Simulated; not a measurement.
# Infrared spectrum of La₂O₃ from first principles

La₂O₃ (space group P3̄m1, No. 164), with a = 3.935 Å and c = 6.126 Å. Zone-centre modes computed with r²SCAN by linear response (a plane-wave cutoff of 500 eV and 6 × 6 × 4 k-points), at the computed lattice constants. Each line is drawn with a width of 6 cm⁻¹, chosen for the plot; the lines are those of transverse modes, and the longitudinal ones of polar modes lie higher.

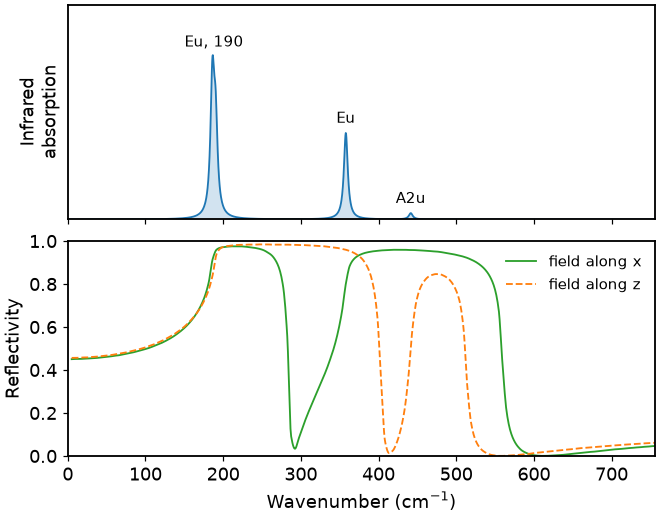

The primitive cell has five atoms, so there are 12 optical modes at the zone centre; they fall on eight frequencies. In the infrared spectrum the Eu mode at 186.2 cm⁻¹ is the strongest. With the field along x more than 80 % of the light is reflected from about 180 to 275 cm⁻¹ and from about 360 to 545 cm⁻¹: reststrahlen bands. The reflectivity treats each mode as an oscillator whose damping is assumed to be 2 % of its frequency.

Run time: 3.6 min on 4 threads of Arm Neoverse N1, shared host (DFPT phonons, r2SCAN, La2O3, 5 atoms, k-mesh 6×6×4, cutoff 500 eV).
